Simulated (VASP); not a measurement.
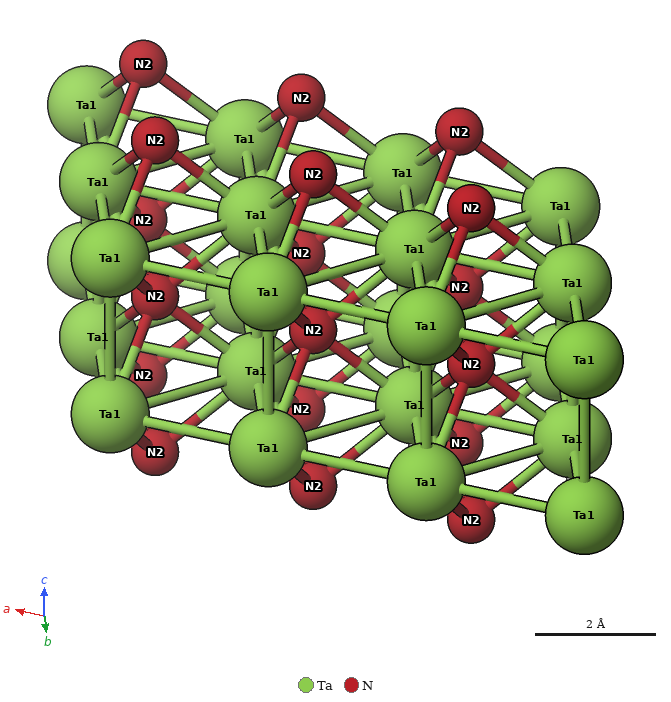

The starting structure (ball-and-stick view of the cell of the calculation, repeated 3 × 2 × 2, seen at an oblique angle; atoms are numbered from 1 in the order of the input). Near neighbours in the crystal (not all of them lie inside the picture): Ta has 6 N at 2.23 Å and 8 Ta at 2.89 to 2.94 Å; N has 6 Ta at 2.23 Å.

## Geometry relaxation of TaN (part 1 of 2)

System: TaN (2 atoms in the cell).
Method: Kohn-Sham DFT of a periodic cell, r2SCAN with rVV10, VASP PAW PBE potentials, recommended, no spin polarisation (VASP 6.6.1).

The structure derives from a Materials Project entry.

OSZICAR:
```
N       E                     dE             d eps       ncg     rms          rms(c)
DAV:   1     0.652079658478E+02    0.65208E+02   -0.10496E+04  7104   0.161E+03
DAV:   2    -0.625894405028E+02   -0.12780E+03   -0.12163E+03  8140   0.380E+02
DAV:   3    -0.670512907648E+02   -0.44619E+01   -0.44014E+01  8900   0.711E+01
DAV:   4    -0.671034245878E+02   -0.52134E-01   -0.52035E-01  7884   0.754E+00
DAV:   5    -0.671041025708E+02   -0.67798E-03   -0.67777E-03  8800   0.726E-01    0.242E+01
DAV:   6    -0.597664918854E+02    0.73376E+01   -0.73188E+00  8572   0.324E+01    0.953E+00
DAV:   7    -0.602555264995E+02   -0.48903E+00   -0.39209E-01  7940   0.731E+00    0.578E+00
DAV:   8    -0.597437514278E+02    0.51178E+00   -0.32141E-01  7164   0.816E+00    0.877E-01
DAV:   9    -0.601775848103E+02   -0.43383E+00   -0.19508E-01  7124   0.614E+00    0.751E-01
DAV:  10    -0.601697347903E+02    0.78500E-02   -0.84745E-03  8836   0.957E-01    0.419E-01
DAV:  11    -0.601634481925E+02    0.62866E-02   -0.33940E-03  7224   0.761E-01    0.336E-01
DAV:  12    -0.601681654699E+02   -0.47173E-02   -0.11403E-02  8380   0.104E+00    0.341E-02
DAV:  13    -0.601679470503E+02    0.21842E-03   -0.72942E-04  7428   0.359E-01    0.269E-02
DAV:  14    -0.601680346351E+02   -0.87585E-04   -0.20923E-05  7944   0.597E-02    0.186E-02
DAV:  15    -0.601680448042E+02   -0.10169E-04   -0.74466E-06  8288   0.323E-02    0.452E-03
DAV:  16    -0.601680568202E+02   -0.12016E-04   -0.37059E-06  7404   0.243E-02    0.140E-03
DAV:  17    -0.601680461741E+02    0.10646E-04   -0.69483E-07  7148   0.116E-02    0.133E-03
DAV:  18    -0.601680489487E+02   -0.27747E-05   -0.80568E-08  3912   0.349E-03    0.568E-04
DAV:  19    -0.601680484545E+02    0.49427E-06   -0.31091E-08  3628   0.172E-03    0.108E-04
DAV:  20    -0.601680488879E+02   -0.43345E-06   -0.71965E-09  3712   0.101E-03    0.125E-04
DAV:  21    -0.601680484919E+02    0.39603E-06   -0.99182E-10  3632   0.448E-04    0.225E-05
DAV:  22    -0.601680486262E+02   -0.13429E-06   -0.13095E-10  3620   0.130E-04    0.214E-05
DAV:  23    -0.601680486050E+02    0.21160E-07   -0.38655E-11  3584   0.658E-05
   1 F= -.60168049E+02 E0= -.60167925E+02  d E =-.601680E+02
       N       E                     dE             d eps       ncg     rms          rms(c)
DAV:   1    -0.601781067564E+02   -0.10058E-01   -0.48498E-01  7268   0.942E+00    0.137E+00
DAV:   2    -0.601675710108E+02    0.10536E-01   -0.17360E-02  7196   0.148E+00    0.558E-01
DAV:   3    -0.601653994344E+02    0.21716E-02   -0.74630E-03  7908   0.113E+00    0.119E-01
DAV:   4    -0.601656650154E+02   -0.26558E-03   -0.63499E-04  8440   0.291E-01    0.769E-02
DAV:   5    -0.601657174992E+02   -0.52484E-04   -0.22627E-04  8660   0.125E-01    0.366E-02
DAV:   6    -0.601656331434E+02    0.84356E-04   -0.61292E-05  7400   0.960E-02    0.126E-02
DAV:   7    -0.601657158001E+02   -0.82657E-04   -0.33383E-05  7212   0.807E-02    0.727E-03
DAV:   8    -0.601656927325E+02    0.23068E-04   -0.67720E-06  7172   0.367E-02    0.285E-03
DAV:   9    -0.601657045827E+02   -0.11850E-04   -0.13470E-06  7816   0.124E-02    0.982E-04
DAV:  10    -0.601656997668E+02    0.48158E-05   -0.12721E-07  4996   0.463E-03    0.325E-04
DAV:  11    -0.601657005906E+02   -0.82371E-06   -0.19129E-08  3600   0.179E-03    0.165E-04
DAV:  12    -0.601657001663E+02    0.42430E-06   -0.82393E-09  3564   0.101E-03    0.860E-05
DAV:  13    -0.601657005268E+02   -0.36050E-06   -0.10634E-09  3588   0.312E-04    0.242E-05
DAV:  14    -0.601657004631E+02    0.63682E-07   -0.21625E-10  3576   0.122E-04
   2 F= -.60165700E+02 E0= -.60165578E+02  d E =0.234814E-02
       N       E                     dE             d eps       ncg     rms          rms(c)
DAV:   1    -0.601748717989E+02   -0.91713E-02   -0.25390E-01  7264   0.687E+00    0.985E-01
DAV:   2    -0.601694698267E+02    0.54020E-02   -0.90894E-03  7196   0.106E+00    0.402E-01
DAV:   3    -0.601682439837E+02    0.12258E-02   -0.38936E-03  7940   0.815E-01    0.840E-02
DAV:   4    -0.601684545137E+02   -0.21053E-03   -0.33544E-04  8468   0.208E-01    0.539E-02
DAV:   5    -0.601684446762E+02    0.98375E-05   -0.12107E-04  8668   0.909E-02    0.263E-02
DAV:   6    -0.601684742615E+02   -0.29585E-04   -0.32094E-05  7444   0.695E-02    0.884E-03
DAV:   7    -0.601684384537E+02    0.35808E-04   -0.18378E-05  7212   0.596E-02    0.538E-03
DAV:   8    -0.601684672310E+02   -0.28777E-04   -0.37573E-06  7176   0.271E-02    0.212E-03
DAV:   9    -0.601684595904E+02    0.76406E-05   -0.73174E-07  7808   0.907E-03    0.744E-04
DAV:  10    -0.601684632288E+02   -0.36384E-05   -0.67528E-08  3796   0.337E-03    0.229E-04
DAV:  11    -0.601684626689E+02    0.55991E-06   -0.10398E-08  3588   0.131E-03    0.121E-04
DAV:  12    -0.601684629843E+02   -0.31534E-06   -0.42039E-09  3564   0.717E-04    0.695E-05
DAV:  13    -0.601684626982E+02    0.28604E-06   -0.61377E-10  3588   0.238E-04    0.179E-05
DAV:  14    -0.601684627552E+02   -0.56960E-07   -0.12662E-10  3572   0.927E-05
   3 F= -.60168463E+02 E0= -.60168339E+02  d E =-.414150E-03
```

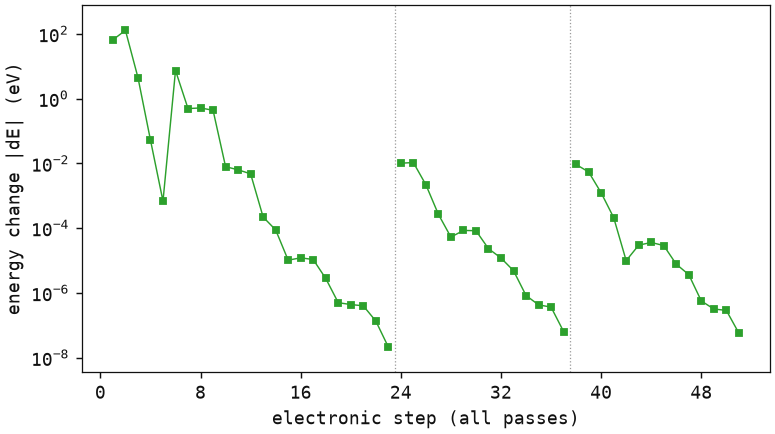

Convergence of the self-consistent field: energy change |dE| against the electronic step. Each stretch between dotted lines is the SCF of one geometry step of a relaxation. The 3 ionic steps take 14 to 23 electronic steps each. The density is held fixed in the first few steps, and dE rises again when its update begins.

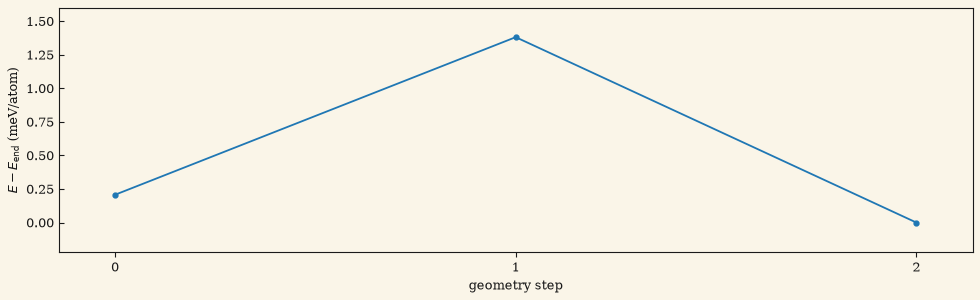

Progress of the relaxation, step by step (steps are counted from 0). After 2 geometry steps the energy has fallen by 0.2 meV per atom. All forces vanish by symmetry, so only the cell relaxes. The atoms keep their places relative to the cell (all moves are under 0.005 Å). Cell: a = b 2.940 → 2.936 Å (−0.1 %), c 2.890 → 2.886 Å (−0.2 %). Volume −0.4 %. Distances before and after: Ta1–Ta1 2.890 → 2.886 Å. The space group stays P-6m2 (No. 187). (Atoms are counted from 1 in the order of the input.)

Parts of OUTCAR:
```
PREC = Accurate
   ENCUT = 600
   EDIFF = 1E-7
   ISMEAR = 0
   LREAL = False
   LASPH = True
   NELM = 80
   ISIF = 3
   METAGGA = R2SCAN
   IVDW_NL = 2
   BPARAM = 11.95
   IBRION = 2
   NSW = 90
   EDIFFG = -0.005

 ion  position               nearest neighbor table
   1  0.000  0.000  0.500-   2 2.23   2 2.23   2 2.23   2 2.23   2 2.23   2 2.23
   2  0.667  0.333  0.000-   1 2.23   1 2.23   1 2.23   1 2.23   1 2.23   1 2.23

  LATTYP: Found a hexagonal cell.
 ALAT       =     2.9399421800
 C/A-ratio  =     0.9830720821

  Lattice vectors:

 A1 = (   2.9399421800,   0.0000000000,   0.0000000000)
 A2 = (  -1.4699710900,   2.5460646100,   0.0000000000)
 A3 = (   0.0000000000,   0.0000000000,   2.8901750800)

Analysis of symmetry for initial positions (statically):
=====================================================================
 Subroutine PRICEL returns:
 Original cell was already a primitive cell.

 Routine SETGRP: Setting up the symmetry group for a
 hexagonal supercell.

 Subroutine GETGRP returns: Found 12 space group operations
 (whereof 12 operations were pure point group operations)
 out of a pool of 24 trial point group operations.

The static configuration has the point symmetry D_3h.

Analysis of symmetry for dynamics (positions and initial velocities):
=====================================================================
 Subroutine PRICEL returns:
 Original cell was already a primitive cell.

 Routine SETGRP: Setting up the symmetry group for a
 hexagonal supercell.

 Subroutine GETGRP returns: Found 12 space group operations
 (whereof 12 operations were pure point group operations)
 out of a pool of 24 trial point group operations.

The dynamic configuration has the point symmetry D_3h.

 Subroutine INISYM returns: Found 12 space group operations
 (whereof 12 operations are pure point group operations),
 and found     1 'primitive' translations

----------------------------------------------------------------------------------------

                                     Primitive cell

  volume of cell :      21.6338

  direct lattice vectors                    reciprocal lattice vectors
     2.939942180  0.000000000  0.000000000     0.340142744  0.196381505  0.000000000
    -1.469971090  2.546064610  0.000000000     0.000000000  0.392763010  0.000000000
     0.000000000  0.000000000  2.890175080     0.000000000  0.000000000  0.345999800

  length of vectors
     2.939942180  2.939942177  2.890175080     0.392763010  0.392763010  0.345999800

  position of ions in fractional coordinates (direct lattice)
     0.000000000  0.000000000  0.500000000
     0.666666670  0.333333330  0.000000000

  ion indices of the primitive-cell ions
   primitive index   ion index
                 1           1
                 2           2

----------------------------------------------------------------------------------------

 KPOINTS: regular mesh

Automatic generation of k-mesh.
 Grid dimensions read from file:
 generate k-points for:   18   18   14

 Generating k-lattice:

  Cartesian coordinates                     Fractional coordinates (reciprocal lattice)
     0.018896819  0.010910084  0.000000000     0.055555556  0.000000000  0.000000000
     0.000000000  0.021820167  0.000000000     0.000000000  0.055555556  0.000000000
     0.000000000  0.000000000  0.024714271     0.000000000  0.000000000  0.071428571

  Length of vectors
     0.021820167  0.021820167  0.024714271

  Shift w.r.t. Gamma in fractional coordinates (k-lattice)
     0.000000000  0.000000000  0.000000000

 Subroutine IBZKPT returns following result:
 ===========================================

 Found    296 irreducible k-points:

 Following reciprocal coordinates:
            Coordinates               Weight
  0.000000  0.000000  0.000000      1.000000
  0.055556  0.000000  0.000000      6.000000
  0.111111  0.000000  0.000000      6.000000
  0.166667  0.000000  0.000000      6.000000
  0.222222  0.000000  0.000000      6.000000
  0.277778  0.000000  0.000000      6.000000
  0.333333  0.000000  0.000000      6.000000
  0.388889  0.000000  0.000000      6.000000
  0.444444  0.000000  0.000000      6.000000
  0.500000  0.000000  0.000000      3.000000
  0.055556  0.055556  0.000000      6.000000
  0.111111  0.055556  0.000000     12.000000
  0.166667  0.055556  0.000000     12.000000
  0.222222  0.055556  0.000000     12.000000
  0.277778  0.055556  0.000000     12.000000
  0.333333  0.055556  0.000000     12.000000
  0.388889  0.055556  0.000000     12.000000
  0.444444  0.055556  0.000000     12.000000
  0.111111  0.111111  0.000000      6.000000
  0.166667  0.111111  0.000000     12.000000
  0.222222  0.111111  0.000000     12.000000
  0.277778  0.111111  0.000000     12.000000
  0.333333  0.111111  0.000000     12.000000
  0.388889  0.111111  0.000000     12.000000
 [... further k-points ...]
   k-points           NKPTS =    296   k-points in BZ     NKDIM =    296   number of bands    NBANDS=     12
   number of dos      NEDOS =    301   number of ions     NIONS =      2
   total plane-waves  NPLWV =  13824
   dimension x,y,z NGX =    24 NGY =   24 NGZ =   24
   dimension x,y,z NGXF=    48 NGYF=   48 NGZF=   48
   ions per type =               1   1
   NGX,Y,Z   is equivalent  to a cutoff of  13.57, 13.57, 13.81 a.u.
   NGXF,Y,Z  is equivalent  to a cutoff of  27.14, 27.14, 27.61 a.u.
 SYSTEM =  unknown system
   PREC   = accura    normal or accurate (medium, high low for compatibility)
   ISTART =      0    job   : 0-new  1-cont  2-samecut
   ICHARG =      2    charge: 1-file 2-atom 10-const
   ISPIN  =      1    spin polarized calculation?
   LNONCOLLINEAR =      F non collinear calculations
   LSORBIT =      F    spin-orbit coupling
   LASPH  =      T    aspherical Exc in radial PAW
   ENCUT  =  600.0 eV  44.10 Ry    6.64 a.u.   5.87  5.87  5.77*2*pi/ulx,y,z
   NELM   =     80;   NELMIN=  2; NELMDL= -5     # of ELM steps
   EDIFF  = 0.1E-06   stopping-criterion for ELM
   LREAL  =      F    real-space projection
   EDIFFG = -.5E-02   stopping-criterion for IOM
   NSW    =     90    number of steps for IOM
   IBRION =      2    ionic relax: 0-MD 1-quasi-New 2-CG
   NFREE  =      1    steps in history (QN), initial steepest desc. (CG)
   ISIF   =      3    stress and relaxation
   ISYM   =      2    0-nonsym 1-usesym 2-fastsym
   POTIM  = 0.5000    time-step for ionic-motion
   TEBEG  =    0.0;   TEEND  =   0.0 temperature during run
   PSTRESS=    0.0 pullay stress
   NELECT =      16.0000    total number of electrons
   NUPDOWN=      -1.0000    fix difference up-down
   EMIN   =  10.00;   EMAX   =-10.00  energy-range for DOS
   EFERMI =   0.00;   METHOD = LEGACY
   ISMEAR =     0;   SIGMA  =   0.10  broadening in eV -4-tet -1-fermi 0-gaus
   EFERMI_NEDOS =   21; number of points for ismear=-14 and -15
   IALGO  =     38    algorithm
   IMIX   =      4    mixing-type and parameters
     AMIX     =   0.40;   BMIX     =  1.00
     AMIX_MAG =   1.60;   BMIX_MAG =  1.00
  volume/ion in A,a.u.               =      10.82        73.00
  Fermi-wavevector in a.u.,A,eV,Ry     =   1.480485  2.797711 29.821741  2.191836
  Thomas-Fermi vector in A             =   2.594513
   LORBIT       =      0    0 simple, 1 ext, 2 COOP (PROOUT), +10 PAW based schemes
   METAGGA = R2SCAN    functional components
   LHFCALC =     F    Hartree Fock is set to
   AEXX    =    0.0000 exact exchange contribution
```

Time and hardware: the VASP run behind this (2 atoms in its input) took 12 min (wall time) on one MPI rank of AMD EPYC 9R14 (Zen 4). Command: `mpirun -np 1 vasp_std > vasp.out`. The host was shared with other jobs, which can slow a run.
